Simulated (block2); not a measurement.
**SO (sulfur oxide) at DMRG/STO-6G**

What is the energy change on altering one bond length of SO (sulfur oxide) at DMRG/STO-6G? 

Program for the calculation: block2 0.5.4.

4 further runs of the same task are left out: 2 that didn't finish, 2 set aside as unsound or not needed.

**Experimental background.**

Sulphur monoxide is a diatomic radical with a X ³Σ⁻ ground state. The ground-state values below come from millimetre-wave to terahertz rotational spectroscopy of the gas at room temperature, the radical being made in a DC discharge [1]. Their uncertainties are one standard deviation.

The rotational constant B of the ground vibrational level is 21523.55568 ± 0.00026 MHz for ³²S¹⁶O, 21102.73094 ± 0.00043 MHz for ³⁴S¹⁶O, 20677.80826 ± 0.00076 MHz for ³²S¹⁷O and 19929.27860 ± 0.00042 MHz for ³²S¹⁸O [1]. Zero-point vibration places B for the main species roughly 0.4% below the equilibrium constant, a difference far larger than the experimental error.

The electron spin-spin constant λ, equal to half the zero-field splitting parameter D, is 158254.386 ± 0.008 MHz (about 5.3 cm⁻¹) in ³²S¹⁶O and 158236.11 ± 0.04 MHz in ³²S¹⁸O [1]. For ¹⁷O in ³²S¹⁷O, the hyperfine structure gives a Fermi contact constant b_F of −39.784 ± 0.017 MHz, a dipolar constant c of 95.359 ± 0.030 MHz and a quadrupole coupling eQq of −3.737 ± 0.078 MHz [1].

Excited states of ³²S¹⁶O were measured by Fourier-transform ultraviolet absorption in a microwave discharge seeded with SO₂ [2]. The term energies of single vibrational levels, counted from the minimum of the ground-state potential, are 39491.262 ± 0.027 cm⁻¹ for A ³Π (v=2), 44954.26 ± 0.16 cm⁻¹ for B ³Σ⁻ (v=5) and 45420.583 ± 0.079 cm⁻¹ for C ³Π (v=1) [2]. They are therefore neither equilibrium term energies nor transition energies from the lowest level. The rotational constants of the same levels are 0.56824 ± 0.00010, 0.4738 ± 0.0005 and 0.56302 ± 0.00024 cm⁻¹ respectively [2].

The spin-orbit constant is 155.416 ± 0.016 cm⁻¹ in A (v=2) and −181.858 ± 0.092 cm⁻¹ in C (v=1), while λ is 3.051 ± 0.012 cm⁻¹ in B (v=8) [2]. The constants given for the B and C levels are deperturbed: the effect of interactions between levels has been removed through a model [2].

Morse potentials give equilibrium bond lengths of 1.77526 ± 0.00005 Å for the B state, valid up to v=14, and 1.65708 ± 0.00006 Å for the C state, valid up to v=4 [2]. Both lengths depend on the assumed form of the curve.

A further absorption band has been tentatively assigned to a ¹Π upper state. Under that assumption the state has an equilibrium term energy of 55397 ± 5 cm⁻¹, a harmonic wavenumber of 1321 ± 5 cm⁻¹ and an equilibrium rotational constant of 0.766 ± 0.010 cm⁻¹ [2]. These three constants stand or fall with the assignment.

Sources

[1] "Rare isotopic species of sulphur monoxide: the rotational spectrum in the THz region" (2015, arXiv:1509.06566)
[2] "Ultraviolet photoabsorption in the $B\,{}^3{\Sigma}^- - X\,{}^3{\Sigma}^-$ and $C\,{}^3{\Pi} - X\,{}^3{\Sigma}^-$ band systems of SO sulphur isotopologues" (2023, arXiv:2301.05230)

This is context; the session makes no direct comparison.

## Step 1: The molecule

The species is SO (2 atoms), meant as a triplet with charge 0. SMILES: `O=S`. Geometry: the measured bond length.

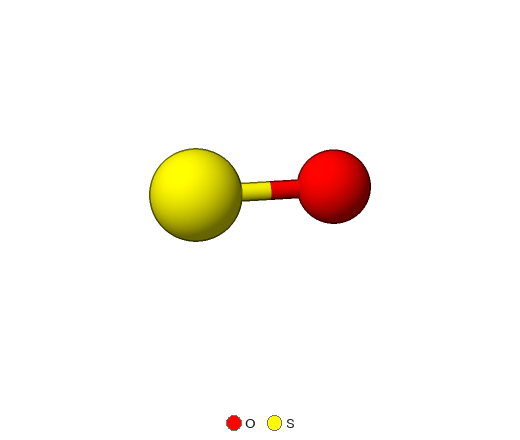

Viewed from a chosen angle; oxygen red, sulfur yellow.

## Step 2: The energy at DMRG/STO-6G

prepare.py reads:

```python
from pyscf import ao2mo, cc, dft, gto, mcscf, mp, scf
from pyscf.tools import fcidump

mol = gto.M(atom="""
O      0.00000000     0.00000000     0.00000000
S      0.00000000     0.00000000     2.79884880
""", basis="sto-6g", unit="bohr", spin=2, verbose=3)
print("nao = %d" % (mol.nao))
mf = scf.ROHF(mol)
mf.conv_tol = 1e-10
mf.max_cycle = 200
mf.kernel()
if not mf.converged:
    mf = mf.newton().run(mf.mo_coeff, mf.mo_occ)
print("reference energy = %.10f" % (mf.e_tot))
# MP2, CCSD and CCSD(T) with the same frozen core
ref = scf.UHF(mol).run(mf.make_rdm1(), conv_tol=1e-10)
pt = mp.MP2(ref, frozen=6).run()
mycc = cc.CCSD(ref, frozen=6)
mycc.max_cycle = 150
mycc.kernel()
print(f"E(MP2) = {pt.e_tot:.10f}")
if mycc.converged:
    print("CCSD total energy = %.10f" % (mycc.e_tot))
    print("CCSD(T) total energy = %.10f" % (mycc.e_tot + mycc.ccsd_t()))
# a few density functionals on the same geometry and basis
ks = dft.UKS(mol, xc="tpssh").set(conv_tol=1e-9, verbose=3).run(mf.make_rdm1())
if ks.converged:
    print(f"E(TPSSh) = {ks.e_tot:.8f}")
ks = dft.UKS(mol, xc="camb3lyp").set(conv_tol=1e-9, verbose=3).run(mf.make_rdm1())
if ks.converged:
    print(f"E(CAM-B3LYP) = {ks.e_tot:.8f}")
ks = dft.UKS(mol, xc="hse06").set(conv_tol=1e-9, verbose=3).run(mf.make_rdm1())
if ks.converged:
    print("E(HSE06) = %.8f" % (ks.e_tot))
ks = dft.UKS(mol, xc="pbe").set(conv_tol=1e-9, verbose=3).run(mf.make_rdm1())
if ks.converged:
    print("E(PBE) = %.8f" % (ks.e_tot))
# rotate to MP2 natural orbitals
occ_no, mo = mcscf.addons.make_natural_orbitals(mp.MP2(mf.to_uhf(), frozen=6).run())
mf.mo_coeff = mo
# FCIDUMP for the DMRG program
cas = mcscf.CASCI(mf, 8, 12)
h1, ecore = cas.get_h1eff()
fcidump.from_integrals("FCIDUMP", h1, cas.get_h2eff(), 8, 12, nuc=ecore, ms=2)
# exact diagonalisation in the same space
ci = mcscf.CASCI(mf, 8, (7, 5))
ci.fix_spin_(ss=2)
ci.fcisolver.conv_tol = 1e-10
ci.fcisolver.max_cycle = 200
ci.kernel()
print("exact diagonalisation = %.10f" % (ci.e_tot))
```

dmrg.conf reads:

```
sym c1
orbitals FCIDUMP
nelec 12
spin 2
irrep 1
schedule
0 75 1E-09 1E-04
2 100 1E-09 1E-05
4 100 1E-10 0.0
end
maxiter 10
sweep_tol 1E-07
noreorder
mem 1g
num_thrds 1
prefix ./tmp
outputlevel 2
onepdm
```

On the command line:

```
python prepare.py && block2main dmrg.conf
```

What it wrote:

```text
$ python prepare.py
nao = 14
converged SCF energy = -470.658498052509
reference energy = -470.6584980525
converged SCF energy = -470.660214879436  <S^2> = 2.0046718  2S+1 = 3.0031129
E(UMP2) = -470.737357313662  E_corr = -0.0771424342260971
E(SCS-UMP2) = -470.719769314722  E_corr = -0.0595544352867076
E(UCCSD) = -470.748459180989  E_corr = -0.08824430155326186
E(MP2) = -470.7373573137
CCSD total energy = -470.7484591810
UCCSD(T) correction = -0.000765621859562086
CCSD(T) total energy = -470.7492248028
converged SCF energy = -471.658159419866  <S^2> = 2.0008992  2S+1 = 3.0005994
E(TPSSh) = -471.65815942
converged SCF energy = -471.573578261261  <S^2> = 2.000993  2S+1 = 3.0006619
E(CAM-B3LYP) = -471.57357826
converged SCF energy = -471.436196618386  <S^2> = 2.0009646  2S+1 = 3.000643
E(HSE06) = -471.43619662
converged SCF energy = -471.363826804224  <S^2> = 2.0004265  2S+1 = 3.0002843
E(PBE) = -471.36382680
E(UMP2) = -470.736372280277  E_corr = -0.0778742277677233
E(SCS-UMP2) = -470.718260810561  E_corr = -0.0597627580512643
CASCI E = -470.750432903868  E(CI) = -38.1420989677810  S^2 = 2.0000000
exact diagonalisation = -470.7504329039

$ block2main dmrg.conf

********************************** INPUT START **********************************
sym                                                             c1
orbitals                                                   FCIDUMP
nelec                                                           12
spin                                                             2
irrep                                                            1
maxiter                                                         10
sweep_tol                                                    1E-07
noreorder
mem                                                             1g
num_thrds                                                        1
prefix                                                       ./tmp
outputlevel                                                      2
[... 43 lines left out ...]
 --> Site =    0-   1 .. Mmps =    3 Ndav =  21 E =   -469.4316274085 Error = 0.00e+00 FLOPS = 1.32e+08 Tdav = 0.00 T = 0.00
[... 3 lines left out ...]
 --> Site =    4-   5 .. Mmps =   75 Ndav =  17 E =   -470.7504329030 Error = 6.30e-11 FLOPS = 1.60e+09 Tdav = 0.00 T = 0.01
[... 12 lines left out ...]
 <-- Site =    5-   6 .. Mmps =    9 Ndav =   1 E =   -470.7504329030 Error = 0.00e+00 FLOPS = 1.69e+09 Tdav = 0.00 T = 0.00
[... 3 lines left out ...]
 <-- Site =    1-   2 .. Mmps =   53 Ndav =   1 E =   -470.7504329030 Error = 1.77e-14 FLOPS = 1.90e+09 Tdav = 0.00 T = 0.00
[... 12 lines left out ...]
 --> Site =    2-   3 .. Mmps =   25 Ndav =   1 E =   -470.7504329030 Error = 0.00e+00 FLOPS = 1.36e+09 Tdav = 0.00 T = 0.00
[... 3 lines left out ...]
 --> Site =    6-   7 .. Mmps =   19 Ndav =   1 E =   -470.7504329030 Error = 8.26e-18 FLOPS = 1.47e+09 Tdav = 0.00 T = 0.00
[... 12 lines left out ...]
 <-- Site =    3-   4 .. Mmps =   60 Ndav =   1 E =   -470.7504329030 Error = 0.00e+00 FLOPS = 7.75e+08 Tdav = 0.00 T = 0.00
[... 12 lines left out ...]
 --> Site =    0-   1 .. Mmps =    3 Ndav =   2 E =   -470.7504329031 Error = 0.00e+00 FLOPS = 1.73e+09 Tdav = 0.00 T = 0.00
 --> Site =    1-   2 .. Mmps =    9 Ndav =   2 E =   -470.7504329033 Error = 0.00e+00 FLOPS = 2.22e+09 Tdav = 0.00 T = 0.00
 --> Site =    2-   3 .. Mmps =   18 Ndav =   3 E =   -470.7504329038 Error = 8.99e-15 FLOPS = 1.98e+09 Tdav = 0.00 T = 0.00
 --> Site =    3-   4 .. Mmps =   26 Ndav =   1 E =   -470.7504329038 Error = 1.23e-19 FLOPS = 8.01e+08 Tdav = 0.00 T = 0.00
 --> Site =    4-   5 .. Mmps =   25 Ndav =   1 E =   -470.7504329038 Error = 3.18e-18 FLOPS = 6.79e+08 Tdav = 0.00 T = 0.00
 --> Site =    5-   6 .. Mmps =   12 Ndav =   1 E =   -470.7504329038 Error = 5.53e-18 FLOPS = 6.94e+08 Tdav = 0.00 T = 0.00
 --> Site =    6-   7 .. Mmps =    4 Ndav =   1 E =   -470.7504329038 Error = 1.27e-17 FLOPS = 1.28e+08 Tdav = 0.00 T = 0.00
[... 9 lines left out ...]
DMRG Energy = -470.750432903804949
[... 13 lines left out ...]
Environment initialization | Nsites =     8 | Center =     6
 INIT-L --> Site =    1 ..  Bmem =    80 B Rmem =    80 B T = 0.00
 INIT-L --> Site =    2 ..  Bmem =    80 B Rmem =   592 B T = 0.00
 INIT-L --> Site =    3 ..  Bmem =   592 B Rmem = 2.20 KB T = 0.00
 INIT-L --> Site =    4 ..  Bmem = 2.20 KB Rmem = 3.97 KB T = 0.00
 INIT-L --> Site =    5 ..  Bmem = 3.97 KB Rmem = 4.20 KB T = 0.00
 INIT-L --> Site =    6 ..  Bmem = 4.20 KB Rmem =   992 B T = 0.00
Time init sweep =        0.001 | MaxBmem = 3.97 KB | MaxRmem = 4.20 KB
 | Tread = 0.000 | Twrite = 0.000 | Tfpread = 0.000 | Tfpwrite = 0.000 | data = 12.0 KB | cpsd = 8.10 KB | Tasync = 0.000

Expectation | Direction = backward | BRA bond dimension =   82 | KET bond dimension =   82
 <-- Site =    6-   7 .. Nterms =            4 Error =  0.000000000000/ 0.000000000000 FLOPS = 1.13e+07 Tmult = 0.00 T = 0.00
 <-- Site =    5-   6 .. Nterms =            5 Error =  0.000000000000/ 0.000000000000 FLOPS = 2.29e+08 Tmult = 0.00 T = 0.00
 <-- Site =    4-   5 .. Nterms =            7 Error =  0.000000000000/ 0.000000000000 FLOPS = 3.62e+08 Tmult = 0.00 T = 0.00
 <-- Site =    3-   4 .. Nterms =            9 Error =  0.000000000000/ 0.000000000000 FLOPS = 5.40e+08 Tmult = 0.00 T = 0.00
 <-- Site =    2-   3 .. Nterms =           11 Error =  0.000000000000/ 0.000000000000 FLOPS = 6.93e+08 Tmult = 0.00 T = 0.00
 <-- Site =    1-   2 .. Nterms =           13 Error =  0.000000000000/ 0.000000000000 FLOPS = 7.21e+08 Tmult = 0.00 T = 0.00
 <-- Site =    0-   1 .. Nterms =           15 Error =  0.000000000000/ 0.000000000000 FLOPS = 1.98e+08 Tmult = 0.00 T = 0.00
Time elapsed =      0.005
Time sweep =        0.005 | 153 KFLOP/SWP
 | Dmem = 31.4 KB (8%) | Imem = 6.25 KB (92%) | Hmem = 241 KB | Wmem = 2.72 KB | MaxBmem = 16.1 KB | MaxRmem = 28.7 KB
 | Tread = 0.000 | Twrite = 0.000 | Tfpread = 0.000 | Tfpwrite = 0.000 | data = 62.1 KB | cpsd = 46.4 KB | Tasync = 0.000
 | Trot = 0.000 | Tctr = 0.000 | Tint = 0.000 | Tmid = 0.000 | Tdctr = 0.000 | Tdiag = 0.000 | Tinfo = 0.000
 | Teff = 0.001 | Texpt = 0.000 | Tblk = 0.003 | Tmve = 0.001

NPDM Sorting | Nsites =     8 | Nmaxops =  2 | DotSite = 2 | SymbolFree = T | Compressed = T | LowMem = F | Mem = 512 B
 Site =     0 ..  T = 0.000
 Site =     1 ..  T = 0.000
 Site =     2 ..  T = 0.000
 Site =     3 ..  T = 0.000
 Site =     4 ..  T = 0.000
 Site =     5 ..  T = 0.000
 Site =     6 ..  T = 0.000
Ttotal =      0.000

DMRG OCC =   1.999 1.996 1.952 1.952 1.957 1.047 1.047 0.049
```

Run time: 4.9 s. Hardware: 1 thread of Intel Xeon 6975P-C (Granite Rapids), shared host; peak memory 0.18 GiB.

## Step 3: The distorted shape: the energy at DMRG/STO-6G

integrals.py reads:

```python
from pyscf import ao2mo, cc, dft, gto, mcscf, mp, scf
from pyscf.tools import fcidump

geom = """
O
S 1 2.666
"""
mol = gto.M(
    atom=geom,
    basis="sto-6g",
    spin=2,
    verbose=3,
    max_memory=2000,
)
print("nao                      = %d" % (mol.nao))
mf = scf.ROHF(mol)
mf.conv_tol = 1e-10
mf.max_cycle = 200
mf.kernel()
if not mf.converged:
    mf = mf.newton().run(mf.mo_coeff, mf.mo_occ)
print("SCF energy               = %.10f" % (mf.e_tot))
ref = scf.UHF(mol).run(mf.make_rdm1(), conv_tol=1e-10)
pt = mp.MP2(ref, frozen=6).run()
mycc = cc.CCSD(ref, frozen=6)
mycc.max_cycle = 150
mycc.kernel()
print(f"E(MP2)                   = {pt.e_tot:.10f}")
if mycc.converged:
    print(f"CCSD total energy        = {mycc.e_tot:.10f}")
    print("E(CCSD(T))               = %.10f" % (mycc.e_tot + mycc.ccsd_t()))
ks = dft.UKS(mol, xc="tpssh").set(conv_tol=1e-9, verbose=3).run(mf.make_rdm1())
if ks.converged:
    print(f"E(TPSSh)                 = {ks.e_tot:.8f}")
ks = dft.UKS(mol, xc="camb3lyp").set(conv_tol=1e-9, verbose=3).run(mf.make_rdm1())
if ks.converged:
    print("E(CAM-B3LYP)             = %.8f" % (ks.e_tot))
ks = dft.UKS(mol, xc="hse06").set(conv_tol=1e-9, verbose=3).run(mf.make_rdm1())
if ks.converged:
    print(f"E(HSE06)                 = {ks.e_tot:.8f}")
ks = dft.UKS(mol, xc="pbe").set(conv_tol=1e-9, verbose=3).run(mf.make_rdm1())
if ks.converged:
    print("E(PBE)                   = %.8f" % (ks.e_tot))
cas = mcscf.CASCI(mf, 8, 12)
h1, ecore = cas.get_h1eff()
fcidump.from_integrals("FCIDUMP", h1, cas.get_h2eff(), 8, 12, nuc=ecore, ms=2)
ci = mcscf.CASCI(mf, 8, (7, 5))
ci.fix_spin_(ss=2)
ci.fcisolver.conv_tol = 1e-10
ci.fcisolver.max_cycle = 200
ci.kernel()
print("E(FCI)                   = %.10f" % (ci.e_tot))
```

block.conf reads:

```
sym c1
orbitals FCIDUMP
nelec 12
spin 2
irrep 1
occ 2 2 2 2 2 1 1 0
cbias 0.3
schedule
0 25 1E-08 1E-04
2 50 1E-08 1E-04
6 100 1E-08 1E-05
9 100 1E-09 0.0
end
maxiter 15
sweep_tol 1E-07
gaopt default
mem 1g
num_thrds 1
prefix ./tmp
outputlevel 2
```

On the command line:

```
python integrals.py && block2main block.conf
```

What it wrote:

```text
$ python integrals.py
nao                      = 14
converged SCF energy = -470.49727727672
SCF energy               = -470.4972772767
converged SCF energy = -470.497297541327  <S^2> = 2.0000893  2S+1 = 3.0000596
E(UMP2) = -470.511761625968  E_corr = -0.014464084641162
E(SCS-UMP2) = -470.514608838711  E_corr = -0.0173112973836791
UCCSD not converged
E(UCCSD) = -470.5428386333334  E_corr = -0.04554109200636452
E(MP2)                   = -470.5117616260

WARN: HOMO 0.495766677367947 >= LUMO 0.411365222456471

WARN: HOMO 1.02834970252136 >= LUMO 1.02083326669723

SCF not converged.
SCF energy = -469.737044730769 after 50 cycles  <S^2> = 2.0000101  2S+1 = 3.0000068
converged SCF energy = -471.294728625648  <S^2> = 2.000223  2S+1 = 3.0001486
E(CAM-B3LYP)             = -471.29472863

WARN: HOMO 0.402436090690329 >= LUMO 0.317688391071635

converged SCF energy = -471.251078992657  <S^2> = 2.9963385  2S+1 = 3.6035196
E(HSE06)                 = -471.25107899

WARN: HOMO 0.876199642912208 >= LUMO 0.860127508911748

WARN: HOMO 0.450363128512357 >= LUMO 0.448380435918184

WARN: HOMO 1.11042501600278 >= LUMO 1.10366666902245

WARN: HOMO 0.222922272471563 >= LUMO 0.21663461388362

WARN: HOMO 0.219428102037225 >= LUMO 0.213167726373261

WARN: HOMO 0.21519908973999 >= LUMO 0.209187231851427

WARN: HOMO 0.190644649840995 >= LUMO 0.187427457702631

WARN: HOMO 0.341166133576796 >= LUMO 0.335898513327301

WARN: HOMO 0.320138842497027 >= LUMO 0.317626727875158

SCF not converged.
SCF energy = -469.397605336304 after 50 cycles  <S^2> = 2.0000014  2S+1 = 3.0000009
CASCI E = -470.635832547386  E(CI) = -32.3140144640510  S^2 = 2.0000000
E(FCI)                   = -470.6358325474

$ block2main block.conf

[... 32 lines left out ...]
integral sym error =            0
[... 32 lines left out ...]
 --> Site =    6-   7 .. Mmps =   17 Ndav =   1 E =   -470.6410614601 Error = 1.67e-15 FLOPS = 3.16e+08 Tdav = 0.00 T = 0.00
[... 15 lines left out ...]
 <-- Site =    0-   1 .. Mmps =   18 Ndav =   1 E =   -470.6410614941 Error = 6.05e-18 FLOPS = 4.01e+08 Tdav = 0.00 T = 0.00
[... 15 lines left out ...]
 --> Site =    6-   7 .. Mmps =   18 Ndav =   1 E =   -470.6410640167 Error = 6.61e-17 FLOPS = 1.24e+09 Tdav = 0.00 T = 0.00
[... 15 lines left out ...]
 <-- Site =    0-   1 .. Mmps =   18 Ndav =   1 E =   -470.6410640167 Error = 9.04e-19 FLOPS = 1.27e+09 Tdav = 0.00 T = 0.00
[... 15 lines left out ...]
 --> Site =    6-   7 .. Mmps =   18 Ndav =   1 E =   -470.6410640167 Error = 2.79e-16 FLOPS = 1.24e+09 Tdav = 0.00 T = 0.00
[... 15 lines left out ...]
 <-- Site =    0-   1 .. Mmps =   18 Ndav =   1 E =   -470.6410640167 Error = 7.43e-17 FLOPS = 1.27e+09 Tdav = 0.00 T = 0.00
[... 15 lines left out ...]
 --> Site =    6-   7 .. Mmps =   18 Ndav =   1 E =   -470.6410640167 Error = 1.71e-16 FLOPS = 1.68e+09 Tdav = 0.00 T = 0.00
[... 15 lines left out ...]
 <-- Site =    0-   1 .. Mmps =   18 Ndav =   1 E =   -470.6410640167 Error = 1.69e-17 FLOPS = 1.58e+09 Tdav = 0.00 T = 0.00
[... 15 lines left out ...]
 --> Site =    6-   7 .. Mmps =   18 Ndav =   1 E =   -470.6410640167 Error = 2.29e-16 FLOPS = 1.65e+09 Tdav = 0.00 T = 0.00
[... 10 lines left out ...]
 <-- Site =    5-   6 .. Mmps =    9 Ndav =   3 E =   -470.6410641665 Error = 0.00e+00 FLOPS = 2.61e+09 Tdav = 0.00 T = 0.00
 <-- Site =    4-   5 .. Mmps =   20 Ndav =   3 E =   -470.6410642176 Error = 7.89e-22 FLOPS = 1.61e+09 Tdav = 0.00 T = 0.00
 <-- Site =    3-   4 .. Mmps =   26 Ndav =   1 E =   -470.6410642176 Error = 1.06e-19 FLOPS = 7.59e+08 Tdav = 0.00 T = 0.00
 <-- Site =    2-   3 .. Mmps =   25 Ndav =   1 E =   -470.6410642176 Error = 1.58e-16 FLOPS = 7.61e+08 Tdav = 0.00 T = 0.00
 <-- Site =    1-   2 .. Mmps =   12 Ndav =   1 E =   -470.6410642176 Error = 6.88e-17 FLOPS = 7.45e+08 Tdav = 0.00 T = 0.00
 <-- Site =    0-   1 .. Mmps =    4 Ndav =   1 E =   -470.6410642176 Error = 2.31e-17 FLOPS = 1.38e+08 Tdav = 0.00 T = 0.00
[... 8 lines left out ...]
Sweep =   10 | Direction =  forward | Bond dimension =  100 | Noise =  0.00e+00 | Dav threshold =  1.00e-09
 --> Site =    0-   1 .. Mmps =    3 Ndav =   1 E =   -470.6410642176 Error = 0.00e+00 FLOPS = 1.64e+08 Tdav = 0.00 T = 0.00
 --> Site =    1-   2 .. Mmps =    9 Ndav =   1 E =   -470.6410642176 Error = 0.00e+00 FLOPS = 6.71e+08 Tdav = 0.00 T = 0.00
 --> Site =    2-   3 .. Mmps =   20 Ndav =   1 E =   -470.6410642176 Error = 7.57e-21 FLOPS = 7.48e+08 Tdav = 0.00 T = 0.00
 --> Site =    3-   4 .. Mmps =   26 Ndav =   1 E =   -470.6410642176 Error = 3.89e-19 FLOPS = 6.75e+08 Tdav = 0.00 T = 0.00
 --> Site =    4-   5 .. Mmps =   25 Ndav =   1 E =   -470.6410642176 Error = 6.82e-17 FLOPS = 6.97e+08 Tdav = 0.00 T = 0.00
 --> Site =    5-   6 .. Mmps =   12 Ndav =   1 E =   -470.6410642176 Error = 2.57e-16 FLOPS = 6.60e+08 Tdav = 0.00 T = 0.00
 --> Site =    6-   7 .. Mmps =    4 Ndav =   1 E =   -470.6410642176 Error = 2.42e-16 FLOPS = 1.46e+08 Tdav = 0.00 T = 0.00
Time elapsed =      0.214 | E =    -470.6410642176 | DE = 7.11e-15 | DW = 2.57489e-16
Time sweep =        0.010 | 915 KFLOP/SWP
 | Dmem = 74.8 KB (7%) | Imem = 27.4 KB (96%) | Hmem = 227 KB | Wmem = 2.69 KB | Pmem = 0 B
 | Tread = 0.000 | Twrite = 0.000 | Tfpread = 0.000 | Tfpwrite = 0.000 | Tmporead = 0.000
 | data = 100 KB | cpsd = 69.9 KB | Tasync = 0.000
 | Trot = 0.000 | Tctr = 0.000 | Tint = 0.000 | Tmid = 0.000 | Tdctr = 0.000 | Tdiag = 0.001 | Tinfo = 0.001
 | Teff = 0.004 | Tprt = 0.000 | Teig = 0.001 | Tblk = 0.008 | Tmve = 0.002 | Tdm = 0.000 | Tsplt = 0.000 | Tsvd = 0.000 | Torth = 0.000

Final canonical form =  LLLLLLLC 6
DMRG Energy = -470.641064217635062
```

It took 14 s on 1 thread of Intel Xeon 6975P-C (Granite Rapids), shared host; peak memory 0.17 GiB.

## Step 4: Summary of results

Level: DMRG/STO-6G, 6 core orbitals frozen.

```
                                                         quantity          value
                                 run 1, DMRG/STO-6G: total energy  -470.75043 Eh
                                    distorted shape: total energy  -470.64106 Eh
energy change with the O1–S2 bond stretched from 1.481 to 2.666 Å       2.976 eV
```

**Reading.** With the O1–S2 bond stretched from 1.481 to 2.666 Å the energy rises by 2.98 eV (287 kJ/mol). The first shape isn't relaxed at this level, so the change isn't measured from a minimum. The minimal basis adds a large error of its own.
